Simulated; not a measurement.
# Formation energy of C_O in MgO

C on an O site (C_O) in MgO (Fm3̄m), in a supercell of 54 atoms. The energies are r²SCAN results of an electronic-structure code. Formation energies are given with chemical potentials of the pure elements. For O that is the O-rich limit. Other conditions shift all charge states alike, by an amount that depends on the compounds of C too. Each straight piece belongs to one charge state, whose charge is the slope; dots mark the transition levels.

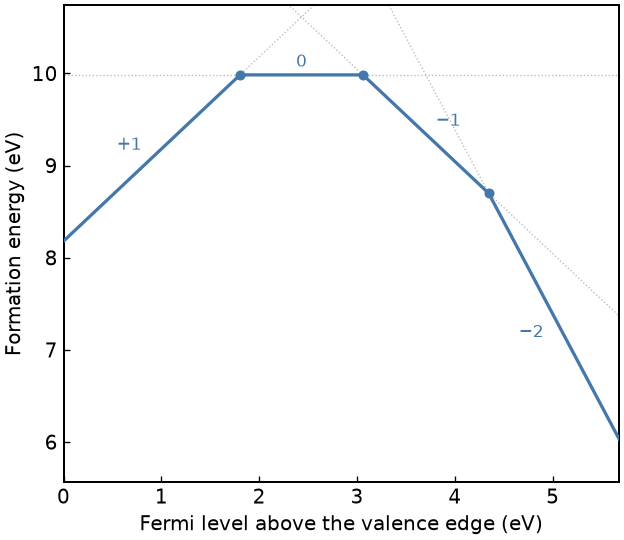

**Which charge state is the lowest with the Fermi level 4.5 eV above the valence edge, and what does the defect cost there?** −2, at 8.39 eV.

**Where is the level ε(+1/0)?** 1.80 eV above the valence edge, which is 3.87 eV below the conduction edge.

**Does it act as a donor or an acceptor when the Fermi level is in the middle of the gap?** Neither: it is neutral there.

Charge states from +1 to −2 were run. The corrections for finite cell size reach 1.03 eV. The gap is 5.68 eV in r²SCAN, as a rule still less than the measured one. The chemical potential of C is that of the pure element; where a compound with the host's elements holds it more firmly, the true limit is lower, which raises all these energies alike and leaves the levels alone.

Values given without a source come from calculations.

Measured cost of this study's runs, whether or not they are used above, all on 4 threads of Arm Neoverse V1, shared host:

| run | level | formula | atoms | charge | k-mesh | cutoff | runs | wall time |
| --- | --- | --- | --- | --- | --- | --- | --- | --- |
| relaxation of atoms | r2SCAN | Mg27CO26 | 54 | -2 | 1×1×1 | 500 eV | 1 | 65 s |
| relaxation of atoms | r2SCAN, spin-polarised | Mg27CO26 | 54 | -1 | 1×1×1 | 500 eV | 1 | 4.8 min |
| relaxation of atoms | r2SCAN | Mg27CO26 | 54 | 0 | 1×1×1 | 500 eV | 1 | 2.4 min |
| relaxation of atoms | r2SCAN, spin-polarised | Mg27CO26 | 54 | 0 | 1×1×1 | 500 eV | 1 | 3.7 min |
| relaxation of atoms | r2SCAN, spin-polarised | Mg27CO26 | 54 | +1 | 1×1×1 | 500 eV | 2 | 2.4 to 5.2 min each |
| SCF and bands | r2SCAN | MgO | 2 | 0 | 3×3×3 | 500 eV | 1 | 0.93 s |
| SCF, from a saved state | r2SCAN | Mg27CO26 | 54 | -2 | 2×2×2 | 500 eV | 1 | 60 s |
| SCF, from a saved state | r2SCAN | Mg27CO26 | 54 | 0 | 2×2×2 | 500 eV | 5 | 79 to 85 s each |
| SCF and fields at the nuclei, from a saved state | r2SCAN, spin-polarised | Mg27CO26 | 54 | -1 | 2×2×2 | 500 eV | 1 | 3.3 min |
| SCF and fields at the nuclei, from a saved state | r2SCAN, spin-polarised | Mg27CO26 | 54 | 0 | 2×2×2 | 500 eV | 1 | 2.5 min |
| SCF and fields at the nuclei, from a saved state | r2SCAN, spin-polarised | Mg27CO26 | 54 | +1 | 2×2×2 | 500 eV | 2 | 2.6 to 3.9 min each |
| SCF and bands | r2SCAN | MgO | 2 | 0 | 6×6×6 | 500 eV | 1 | 1.1 s |
| place-levels (post-processing) | r2SCAN | Mg27CO26 | 54 | 0 | – | – | 1 | 0.69 s |

Each time is that of one step. Some steps read the files of earlier runs, which need not all be listed here.
